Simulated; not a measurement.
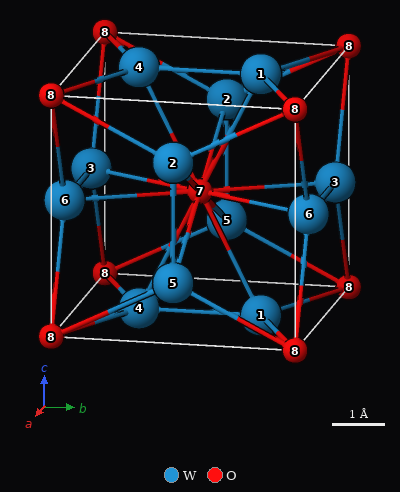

The structure (ball-and-stick view of the cell of the calculation, seen slightly off an axis; atoms are numbered from 1 in the order of the input). Near neighbours in the crystal (not all of them lie inside the picture): W has 4 O at 2.73 Å and 2 W at 2.44 Å; O has 12 W at 2.73 Å.

Single-point calculation, with input and output: W3O

System: W3O (Pm-3n, 8 atoms in the cell).
Method: DFT PBE, scalar-relativistic, plane waves, PAW, no spin polarisation.

The structure derives from a Materials Project entry. Figures and captions count atoms from 1; the log counts them from 0 in places.

The input
```yaml
crystal:
  lattice:
    - [4.8845028662, 0.0, 0.0]
    - [0.0, 4.8845028662, 0.0]
    - [0.0, 0.0, 4.8845028662]
  atoms:
    - { symbol: W, position: [0.5, 0.75, 0.0] }
    - { symbol: W, position: [0.0, 0.5, 0.75] }
    - { symbol: W, position: [0.25, 0.0, 0.5] }
    - { symbol: W, position: [0.5, 0.25, 0.0] }
    - { symbol: W, position: [0.0, 0.5, 0.25] }
    - { symbol: W, position: [0.75, 0.0, 0.5] }
    - { symbol: O, position: [0.5, 0.5, 0.5] }
    - { symbol: O, position: [0.0, 0.0, 0.0] }
basis:
  ecutwfc: 420
kpoints:
  mp_grid: { grid: [8, 8, 8] }
hamiltonian:
  xc: pbe
scf:
  occupations: { method: gaussian, width: 0.15 }
output:
  forces: true
  stress: true
  eigenvalues: true
```

Launch command:
```bash
dft run input.yaml --threads 2 --pin off --max-ram 5120MiB --backend cpu --events-out ev --progress --plain --runs-dir out
```

Log
```
Engine: dft, x86_64-unknown-linux-gnu
Pseudopotentials: kind: paw
Pseudopotential: W, paw, valence charge 14, recommended cutoff 420 eV (normal), W.paw
Pseudopotential: O, paw, valence charge 6, recommended cutoff 420 eV (normal), O.paw
Functional definition: PBE
  parameter kappa = 0.804
  parameter beta = 0.06672455060314922
  exchange = pbe_x(kappa = kappa, mu = beta*pi^2/3)
  correlation = pbe_c(beta = beta)
Crystal: 8 atoms, lattice volume = 116.536 Å³
Basis set: ecut = 420 eV, 2301 PW (Γ), exchange–correlation on 72×72×72 points (8 copies of the dense FFT grid, shifted against one another)
Bands: 58, of which v1, the nominal top of the filled ones, is band 48 counted from 1 (47 counted from 0)
Symmetry: 48 space group operations
Space group: Pm-3n (ITA 223), of the structure as read, at distance tolerance 4.9e-5 Å
k-points: 35 of 512
Non-local potential: W, projectors of the file, l = 0: 3, l = 1: 2, l = 2: 2, l = 3: 1
Non-local potential: O, projectors of the file, l = 0: 2, l = 1: 2, l = 2: 1
PAW form: soft (Blöchl's): semilocal exchange-correlation on the pseudo side does not see the compensation charge
PAW one-centre angular grid: W, 590 points (default); XC on 64 Gauss nodes
PAW one-centre angular grid: O, 110 points (default); XC on 64 Gauss nodes
Initial density: superposition of atomic densities (neutral atoms: chi_scale 0, normalization atom), corrected by the library's trained network
Initial wavefunctions: pseudopotential atomic-orbital guess
Functional: x = pbe(κ = 0.804, μ = 0.2195149727645171), c = pbe(β = 0.06672455060314922)
SCF iter   1: F=—  HF=-63432.062412 eV  |F-HF|=—  |Δ(HF+E_count)|=         —  Δρ=1.55e-2  dr2=2.33e-1  ethr=1.77e-3  ⟨swp⟩=4.5  Hψ=7498  notcnv=0
preconditioner: auto → Kerker (q_TF=auto, 2.642 Å⁻¹)  [metal: Δε(μ)=0.038 eV  Ē_g=6.232 eV  σ=0.150 eV  W_gap=0.14  n_scr=32 (ndim 8)  ℏωp=23.8 eV  f_vac=0.000  D(μ)=6.59/eV (n_scr^D=80)]
SCF iter   2: F=—  HF=-63432.029750 eV  |F-HF|=—  |Δ(HF+E_count)|=   3.27e-2  Δρ=7.22e-3  dr2=5.05e-2  ethr=2.43e-4  ⟨swp⟩=1.1  Hψ=2347  notcnv=0
SCF iter   3: F=—  HF=-63432.021776 eV  |F-HF|=—  |Δ(HF+E_count)|=   7.97e-3  Δρ=1.29e-3  dr2=1.44e-3  ethr=5.26e-5  ⟨swp⟩=2.0  Hψ=2690  notcnv=0
SCF iter   4: F=—  HF=-63432.021774 eV  |F-HF|=—  |Δ(HF+E_count)|=   1.79e-6  Δρ=1.38e-4  dr2=2.79e-5  ethr=1.50e-6  ⟨swp⟩=2.5  Hψ=2668  notcnv=0
SCF iter   5: F=—  HF=-63432.021731 eV  |F-HF|=—  |Δ(HF+E_count)|=   4.36e-5  Δρ=3.39e-5  dr2=2.20e-6  ethr=2.91e-8  ⟨swp⟩=2.5  Hψ=3242  notcnv=0
SCF iter   6: F=-63432.021730 eV  HF=-63432.021730 eV  |F-HF|=2.54e-8  |Δ(HF+E_count)|=   4.60e-7  Δρ=7.15e-6  dr2=6.76e-8  ethr=1.04e-10  ⟨swp⟩=8.3  Hψ=8973  notcnv=0
SCF 1 converged in 6 iterations: F = -63432.021730 eV  dr2 = 6.76e-8
  greatest PAW one-centre occupation: 1.000 electrons in one spin orbital (limit 2), on the W atom at site 5 (counted from 0), in its partial waves of l = 0
SCF converged after 6 iterations
Free energy (F): -63432.021730 eV
Harris-Foulkes:  -63432.021730 eV  (|F-HF|=2.54e-8)
Internal energy: -63431.943692 eV  (E = F + TS)
E sigma→0 (E₀):  -63431.982711 eV
Entropy (-TS):   -0.078038 eV (-9.755 meV/atom)
Fermi energy:    19.338528 eV
--- Per-component energies (eV) ---
  E_band       = -638.592757
  E_kinetic    = 3036.380978
  E_local      = -4534.991383  (includes V_loc(G=0)·N_el)
  E_nonlocal   = 109.072378
  E_hartree    = 1590.788812
  E_xc         = -1742.186516
  E_vxc        = -1612.098086  (∫ρ·V_xc dr)
  E_paw        = -51688.991899  (= ΣΔE_a)
  E_vpaw       = -818.541082  (= ΣTr[D̂ρ^β])
  E_aug_tail   = 0.003977  (compensation charges beyond the density's cutoff)
  E_ewald      = -10202.020041
  E_smearing   = -0.078038  (= −TS)
  E_closure    = -0.000000  (closes the sum)
  Σ components = -63432.021730   (vs F -63432.021730, Δ=0.00e0)
--- Forces (eV/Å), atoms counted from 1 ---
  atom   1  W      0.00000000    -0.00000000     0.00000000
  atom   2  W      0.00000000     0.00000000     0.00000000
  atom   3  W      0.00000000    -0.00000000     0.00000000
  atom   4  W     -0.00000000     0.00000000     0.00000000
  atom   5  W      0.00000000     0.00000000     0.00000000
  atom   6  W      0.00000000     0.00000000     0.00000000
  atom   7  O      0.00000000    -0.00000000     0.00000000
  atom   8  O      0.00000000     0.00000000     0.00000000
  max |Σ_I F_I| component: 9.72e-18 eV/Å
--- Stress (GPa, compression-positive) ---
       -0.008420       0.000000       0.000000
        0.000000      -0.008420       0.000000
        0.000000       0.000000      -0.008420
  P = ⅓ Tr σ = -0.0084 GPa (-0.084 kbar)
--- Band table (eV; the first three rows and the last of 35) ---
  k-point 0: bands = ["-54.8444", "-54.7877", "-54.7877", "-54.5788", "-54.5788", "-54.5788", "-20.2694", "-20.2694", "-20.0720", "-19.3207", "-19.3207", "-19.3207", "-18.8590", "-18.8590", "-18.8590", "-18.8398", "-18.8398", "-18.8398", "-18.7193", "-18.7193", "-18.7193", "-17.8853", "-17.8853", "-17.8853", "0.3798", "0.5399", "12.2736", "13.2287", "13.2287", "13.2287", "13.5038", "13.5038", "13.5038", "14.0063", "14.0063", "15.3071", "15.3071", "15.3071", "15.5360", "16.5305", "17.6071", "17.6071", "17.6071", "17.9638", "17.9638", "18.6265", "19.4518", "19.4518", "19.4518", "20.6704", "20.6704", "20.6704", "21.5977", "21.5977", "21.5977", "22.6489", "22.6489", "23.2265"]
  k-point 1: bands = ["-54.8403", "-54.7893", "-54.7818", "-54.5874", "-54.5788", "-54.5788", "-20.2664", "-20.2277", "-20.0428", "-19.3180", "-19.3180", "-19.2996", "-18.8915", "-18.8915", "-18.8568", "-18.8537", "-18.8035", "-18.8035", "-18.7260", "-18.7260", "-18.7247", "-17.9845", "-17.8855", "-17.8855", "0.3937", "0.5394", "12.1228", "13.2293", "13.2610", "13.2610", "13.5408", "13.5408", "13.6690", "13.9520", "14.3571", "15.2457", "15.3365", "15.3365", "15.6480", "16.5883", "17.4899", "17.4899", "17.5960", "17.9069", "17.9168", "18.7012", "19.2719", "19.5024", "19.5024", "20.6638", "20.7424", "20.7424", "21.5188", "21.5188", "21.5412", "22.3546", "22.4470", "23.0905"]
  k-point 2: bands = ["-54.8307", "-54.7939", "-54.7630", "-54.6120", "-54.5788", "-54.5788", "-20.2574", "-20.1929", "-19.8703", "-19.3118", "-19.3118", "-19.2415", "-18.9202", "-18.9202", "-18.9055", "-18.8388", "-18.7673", "-18.7673", "-18.7401", "-18.7401", "-18.7400", "-18.2610", "-17.8860", "-17.8860", "0.4292", "0.5366", "11.8984", "12.9691", "13.3329", "13.3329", "13.6393", "13.6393", "14.1015", "14.2358", "14.8588", "15.1918", "15.4298", "15.4298", "16.1476", "16.7506", "17.2123", "17.2123", "17.5477", "17.5972", "17.6006", "18.8815", "19.0848", "19.5865", "19.5865", "20.6833", "20.8318", "20.8318", "21.3770", "21.3770", "21.4376", "21.9342", "22.0883", "22.7826"]
  k-point 34: bands = ["-54.6936", "-54.6936", "-54.6936", "-54.6936", "-54.6936", "-54.6936", "-19.2168", "-19.2168", "-19.1943", "-19.1943", "-19.1943", "-19.1943", "-19.1943", "-19.1943", "-18.8584", "-18.8584", "-18.8584", "-18.8584", "-18.8584", "-18.8584", "-18.7946", "-18.7946", "-18.7946", "-18.7946", "0.5817", "0.5817", "13.3192", "13.3192", "13.3192", "13.3192", "13.3192", "13.3192", "15.9452", "15.9452", "15.9452", "15.9452", "15.9452", "15.9452", "17.8752", "17.8752", "17.8752", "17.8752", "17.8752", "17.8752", "18.3848", "18.3848", "18.3848", "18.3848", "19.0865", "19.0865", "19.9300", "19.9300", "19.9300", "19.9300", "19.9300", "19.9300", "21.8259", "21.8259"]
```

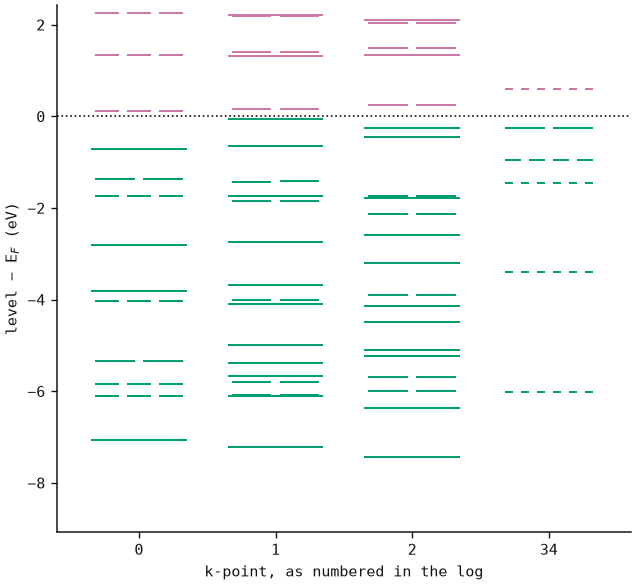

Kohn–Sham levels near the Fermi level (dotted) at the few k-points that the log prints; levels within 0.02 eV of each other stand side by side. The system is metallic on the full mesh.

Key numbers

- outcome: converged
- space group (tolerance 0.01 Å): Pm-3n (223)
- electrons treated: 96
- free energy: −63432.0217 eV
- Fermi energy: 19.339 eV
- gap on the k-point mesh: none (metallic)
- pressure: −0.01 GPa
- largest force (length of the vector): under 0.001 eV/Å
- hardware: 2 threads of AMD EPYC (Zen 3), 192 GiB of memory available, shared host
- wall time: 6.5 s (CPU time 12 s)
- peak memory: 0.54 GiB

Remarks

Spin–orbit coupling is left out, which matters for W.
